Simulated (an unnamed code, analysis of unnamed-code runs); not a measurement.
# V_O (F centre) (+1) in a 64-atom cell of MgO (Fm-3m), part 2 of 2

Wanted: the geometry of V_O (F centre) at charge +1 in MgO (Fm-3m), and the states that it brings. We take a cell of 64 host atoms with 1 O taken out.

unnamed code; plane-wave PAW DFT, PBE; relaxation and single points of a defect supercell at fixed charge in a uniform background.

So far: The structure; Geometry, PBE.

## (3) Single point on the relaxed structure

Level of this step: plane-wave PAW DFT, PBE; single point of a charged defect supercell on the structure relaxed with PBE (unnamed code).

This run also reports how far each state near the gap is spread, and the spin density at the nuclei.

qp1_M1.point/input.yaml reads:

```yaml
crystal:
  checkpoint: "../qp1_M1.relax_smeared.run"
  host: checkpoint
total_charge: 1
basis:
  ecutwfc: 420
  xc_grid: 2
hamiltonian:
  xc: pbe
kpoints:
  mp_grid: { grid: [1, 1, 1] }
magnetization:
  spin_polarized: true
  initial_magnetization: 1
  spin_locking: { lock_magnetization: hard }
scf:
  occupations: { method: fermi_dirac, width: 0.01 }
  max_iter: 100
output:
  forces: true
  eigenvalues: true
  charged_corrections:
    epsilon: 3.24
    static_epsilon: 11.19
    defect_position: [0.25, 0.5, 0.5]
  eigenstates: { localisation: true }
  populations: true
  efg: {}
  band_densities: [{ bands: [v1, v1] }, { bands: [c1, c1] }]
  write_density: true
  write_potential: true
  volumetric_format: npy
  elf: true
checkpoint:
  read: "../qp1_M1.relax_smeared.run"
  write: "../qp1_M1.point.run"
  compress: false
  write_wavefunctions: false
  write_every: 100000
```

Launch:

```
$ dft run input.yaml --threads 4 --pin off --max-ram 7536MiB --backend cpu --events-out ev --progress --plain --runs-dir out
```

Numbers of over 12 decimals in the logs are rounded to 6 here.

What it wrote:

```text
[...]
Warning: the atoms were moved onto the symmetric positions of the space group found under crystal.symmetry.tolerance 1.0e-5 (fractional; [...]
Warning: checkpoint.read: the run can stay near the saved state's solution: 58 site(s) moved relative to the saved geometry (max |Δs| = 3.547e-6 fractional); [...]
crystal.checkpoint: the structure is that of <dir>, a `relax` run, at its step 5: its result, under pbe at a charge of 1 e; 63 atoms read, 0 with a starting moment; crystal.structure_sha256 for this input is
[...]
Crystal: 63 atoms, lattice volume = 615.731 Å³
Basis set: ecut = 420 eV, 12053 PW (Γ), exchange–correlation on 120×120×120 points (8 copies of the dense FFT grid, shifted against one another)
Bands: 316, of which v1, the nominal top of the filled ones, is band 253 counted from 1 (252 counted from 0)
Symmetry: 48 space group operations
[...]
k-points: 1
[...]
Starting moments: Σ|m| = 1 μB on 63 of 63 sites; this step starts from the density that it was given
[...]
iter 1 solved again at ethr=3.86e-9 eV; its pass at ethr=3.10e-3 eV (dr2=1.95e-5 eV) is discarded
[...]
SCF iter   2: F=-79250.904008 eV  HF=-79250.904008 eV  |F-HF|=1.27e-9  |Δ(HF+E_count)|=   5.11e-6  Δρ=4.44e-7 (↑3.90e-7 ↓4.44e-7)  dr2=3.37e-9  dr2_m=7.66e-11  M=1.000 μB ∫|m|=1.050 μB  ethr=3.00e-12  ⟨swp⟩=12.5  Hψ=3741  notcnv=0
SCF 1 converged in 2 iterations: F = -79250.904008 eV  dr2 = 3.37e-9
[...]
SCF converged after 2 iterations
Magnetization: 1.0000 μB (253.0000 up, 252.0000 down)
Absolute magnetization: 1.0496 μB (∫|ρ↑−ρ↓|, with the PAW one-centre terms)
[...]
Per-site moments (μB) at R_I (Å): [(0.0003227, 0.874843), (8.520687482703827e-5, 0.877341), (0.00124694, 0.871401), [... 60 left out ...]
Free energy (F): -79250.904008 eV
[...]
Internal energy: -79250.904008 eV  (E = F + TS)
E sigma→0 (E₀):  -79250.904008 eV
Fermi energy:    10.031107 (↑ 10.977499, ↓ 9.174074) eV
[...]
--- Forces (eV/Å), atoms counted from 1 ---
  atom   1  Mg    -0.00003438     0.00000000    -0.00000000
  atom   2  Mg    -0.00014825    -0.00014825    -0.00014825
  [... 9 atoms left out ...]
  atom  12  Mg     0.00000000     0.00064930     0.00000000
  [... 6 atoms left out ...]
  atom  19  Mg     0.00000000    -0.00000000     0.00064930
  [... 4 atoms left out ...]
  atom  24  O      0.00000000    -0.00029964     0.00029964
  atom  25  Mg     0.00064930     0.00000000     0.00000000
  [... 1 atom left out ...]
  atom  27  Mg     0.00000000    -0.00000000    -0.00064930
  atom  28  Mg     0.00000000    -0.00064930     0.00000000
  atom  29  O      0.00029964     0.00000000    -0.00029964
  atom  30  O      0.00029964    -0.00029964    -0.00000000
  atom  31  O      0.00000000    -0.00029964    -0.00029964
  [... 24 atoms left out ...]
  atom  56  Mg    -0.00064930    -0.00000000    -0.00000000
  [... 7 atoms left out ...]
  max |Σ_I F_I| component: 2.85e-19 eV/Å
--- PAW observables at the nuclei: V_zz in 10²¹ V/m², potentials from the cell's mean, atoms counted from 1 ---
  [... 22 lines on atoms farther from the defect left out ...]
  atom  12  Mg V_zz =    +1.178601   η = 0.0000   by run symmetry: allowed
            electrostatic potential = -1104.059141 V   contact ρ = 7796.858534 e/Å³   contact ρ_s (e/Å³): all electrons +0.319624, valence +0.314811
  [... 12 lines on atoms farther from the defect left out ...]
  atom  19  Mg V_zz =    +1.178601   η = 0.0000   by run symmetry: allowed
[...]
atom  24  O  V_zz =    +1.143988   η = 0.5141   by run symmetry: allowed
[...]
atom  25  Mg V_zz =    +1.178601   η = 0.0000   by run symmetry: allowed
[...]
atom  27  Mg V_zz =    +1.178601   η = 0.0000   by run symmetry: allowed
[...]
atom  28  Mg V_zz =    +1.178601   η = 0.0000   by run symmetry: allowed
[...]
atom  29  O  V_zz =    +1.143988   η = 0.5141   by run symmetry: allowed
[...]
atom  30  O  V_zz =    +1.143988   η = 0.5141   by run symmetry: allowed
[...]
atom  31  O  V_zz =    +1.143988   η = 0.5141   by run symmetry: allowed
[...]
atom  56  Mg V_zz =    +1.178601   η = 0.0000   by run symmetry: allowed
[...]
--- Charged-cell corrections in eV (Makov–Payne, q = +1.000 e, ε = 3.240 of the electrons, 11.190 with the ions) ---
[...]
E_corr1          = +0.741113  (monopole, q²α_M/2εL)
  F Makov-Payne    = n/a  (the rows are of the electrons' constant alone; dft place-levels tells what screens the charge)
[...]
--- Band table (eV) ---
[...]
--- Löwdin populations: 63 sites ---
  site symbol       q [e]    m [muB]
     0     Mg      8.4677     0.0028
     1     Mg      8.4659     0.0002
  [... 9 atoms left out ...]
    11     Mg      8.5334     0.0716
  [... 6 atoms left out ...]
    18     Mg      8.5334     0.0716
  [... 4 atoms left out ...]
    23      O      7.3783     0.0167
    24     Mg      8.5334     0.0716
  [... 1 atom left out ...]
    26     Mg      8.5334     0.0716
    27     Mg      8.5334     0.0716
    28      O      7.3783     0.0167
    29      O      7.3783     0.0167
    30      O      7.3783     0.0167
  [... 24 atoms left out ...]
    55     Mg      8.5334     0.0716
  [... 7 atoms left out ...]
  spilling = 0.009610 (of n_electrons = 505.000000)
--- Band densities, each state counted as filled ---
  window                                       electrons  max residual (eV)  cut levels
  bands: [v1, v1]                    1.000000 + 1.000000             4.1e-5           0
  bands: [c1, c1]                    1.000000 + 1.000000             2.1e-5           0
```

Wall time 5.9 s (4 threads of Intel Xeon 6975P-C (Granite Rapids), shared host); peak memory 1.3 GiB; 19 s of CPU time.

States next to the filling edge at the first k-point, on the run's own zero (eigenstates.tsv). The participation number counts the atoms that a state is spread over, of 63; bands count from 0.

```csv
spin,band,energy (eV),occupation,participation,largest share on,share
down,246,7.106,1.00,16.2,O47,0.09
down,247,7.106,1.00,18.1,O13,0.09
down,248,7.106,1.00,17.6,O5,0.09
down,249,7.632,1.00,32.9,O38,0.04
down,250,7.632,1.00,33.0,O38,0.04
down,251,7.632,1.00,33.0,O38,0.04
down,252,10.705,0.00,18.3,Mg12,0.09
down,253,12.859,0.00,55.9,Mg12,0.03
down,254,14.622,0.00,20.9,Mg12,0.10
down,255,14.622,0.00,17.1,Mg19,0.15
down,256,14.622,0.00,20.8,Mg25,0.10
up,247,7.101,1.00,19.2,O39,0.09
up,248,7.101,1.00,21.9,O13,0.07
up,249,7.625,1.00,32.5,O38,0.04
up,250,7.625,1.00,32.5,O38,0.04
up,251,7.625,1.00,32.1,O54,0.05
up,252,9.357,1.00,14.5,Mg12,0.10
up,253,12.598,0.00,62.2,O38,0.02
up,254,14.094,0.00,15.2,Mg19,0.13
up,255,14.094,0.00,16.1,Mg25,0.11
up,256,14.094,0.00,15.3,Mg12,0.13
up,257,15.408,0.00,42.3,Mg4,0.04
```

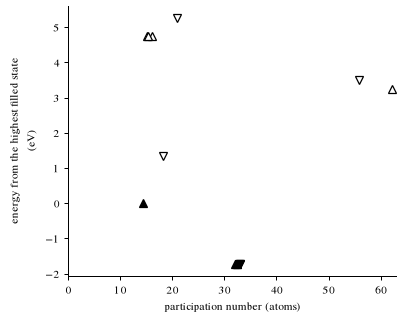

States next to the filling edge at the first k-point: energy against spread. Filled marks are occupied, open marks empty; triangles up and down are the spins.

Under PBE at the zone centre alone, the highest filled state is spin up, spread over 14 of 63 atoms, and the lowest empty one, 1.35 eV above it, is spin down, spread over 18 of 63 atoms.

Löwdin populations of the atoms near the centre, and their excess over far atoms of the same element, which can also hold differences between inequivalent host sites (the log counts sites from 0):

```csv
atom,distance from the centre (Å),electrons,excess
Mg28,2.22,8.533,0.066
Mg25,2.23,8.533,0.066
Mg27,2.23,8.533,0.066
Mg19,2.23,8.533,0.066
Mg56,2.23,8.533,0.066
Mg12,2.24,8.533,0.066
O30,2.97,7.378,-0.002
O31,2.97,7.378,-0.002
```

The atoms' spheres hold 0.24 of the 1 μB, none over 0.02 μB.

Contact couplings A = (2/3) μ0 ge μB gN μN ρs / (2S h), for each element's most abundant magnetic isotope:

```csv
atom,isotope,distance from the centre (Å),contact spin density (e/Å³),A (MHz)
O8,17O,2.98,0.226,-20.3
O14,17O,2.98,0.226,-20.3
O16,17O,2.98,0.226,-20.3
O21,17O,2.97,0.226,-20.3
O24,17O,2.97,0.226,-20.3
O29,17O,2.97,0.226,-20.3
O30,17O,2.97,0.226,-20.3
O31,17O,2.97,0.226,-20.3
O45,17O,2.98,0.226,-20.3
O52,17O,2.98,0.226,-20.3
```

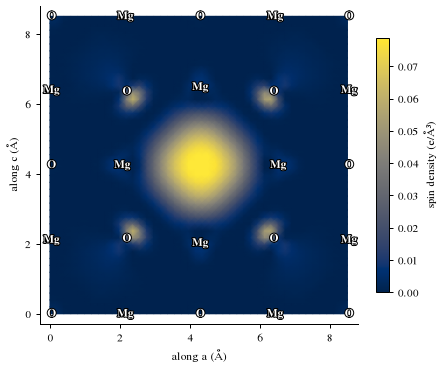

Spin density in the ac plane at fractional y = 0.500, through the centre, with atoms of Mg and O within 0.45 Å of it.

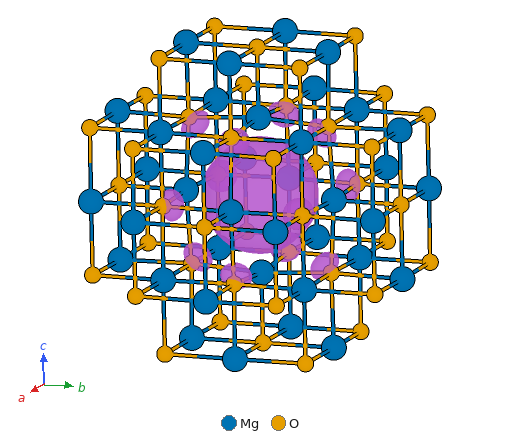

Surface of spin density = 0.012 e/Å³, which holds about 70 % of the integral of its size. Atoms within 5.5 Å of the centre are drawn.

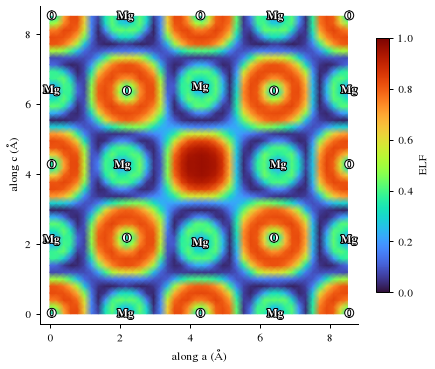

ELF in the ac plane at fractional y = 0.500, through the centre, with atoms of Mg and O within 0.45 Å of it. It is the smooth field of the valence electrons, not physical close to the nuclei.

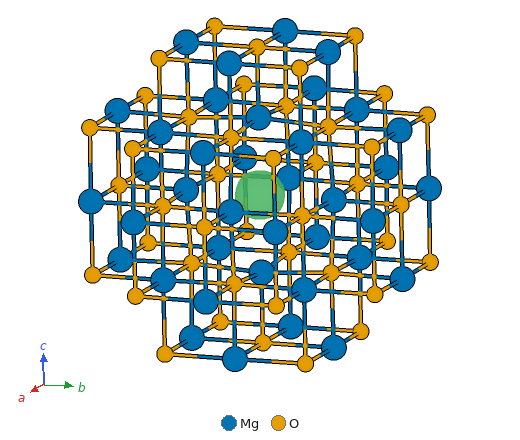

Surface of ELF = 0.85. Atoms within 5.5 Å of the centre are drawn.

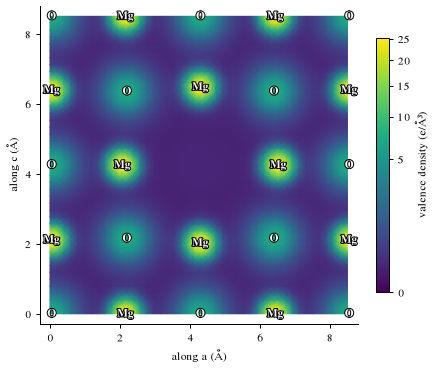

Valence density in the ac plane at fractional y = 0.500, through the centre, with atoms of Mg and O within 0.45 Å of it. It is the smooth field of the valence electrons, not physical close to the nuclei. The colour scale is stretched toward low values.

From the caveats of place-levels on the PBE run of this state at the zone centre alone, each cut to its opening words:

- charge +1 (1 μB): it parts from the run at its places by a charge that spreads by about 1.5 Å along one vector (1.5 Å or more is wide), by its potential at epsilon 3.24, taken [...]
- charge +1 (1 μB): its only k-point is the zone centre, where a defect's energies can be off by tenths of an eV or more
- charge +1 (1 μB): flagged: stability check not made

## (4) Summary of results

| Quantity | Value |
| --- | --- |
| charge | +1 |
| total moment | 1.00 μB, locked in the input |
| energy gained in the first finished relaxation of this state as set up | 1.44 eV, from the randomly displaced start |
| largest displacement from the ideal sites | 0.10 Å |
| atoms nearest to the centre | Mg 2.22, Mg 2.23, Mg 2.23, Mg 2.23, Mg 2.23, Mg 2.24 Å |
| highest filled state at the first k-point | spin up, spread over 14 of 63 atoms |
| lowest empty state at the first k-point | 1.35 eV above it, spin down, spread over 18 of 63 atoms |
| largest contact hyperfine coupling | -20 MHz (17O, O8) |

At charge +1 the cell relaxes by 1.44 eV from its start (a figure that depends in part on that start) in its first finished relaxation; after the last one (PBE) atoms stand up to 0.10 Å from the ideal sites; at the first k-point the highest filled state is spread over 14 of 63 atoms and the lowest empty one lies 1.35 eV above it. place-levels (PBE) holds charge +1 at 1 μB. The energy fell by 1.442 eV from the randomly displaced start; against the sites as typed, Mg56 ends farthest off, by 0.10 Å, once the mean shift is taken out. Against a neutral run at the same places, place-levels reads the difference in charge as wide (1.50 Å where it is widest against the cell, wide from 1.47 Å); the carrier so read can be that of either run. Limits: sampling at the zone centre alone can move energies of charged and open-shell states by tenths of an eV or more in cells of this size; the images are only 8.5 Å apart; PBE makes the gap too small and tends to spread out bound carriers.

[Logs are printed without paths, hosts, clocks, repeated set-up lines and the standing remarks that a program may print on its own settings, such as how far it seeks lower states.]

[Hosts, paths, dates, database ids (printed as entryN), source tags and the programs' standing remarks are cut or masked in the printed files.]

[A defect's name tells the site on which it was built; relaxed atoms can leave that site.]

[For some hosts the program warned that the k-mesh of the response run may be too coarse for force constants and the static dielectric constant; such warnings are not shown here.]
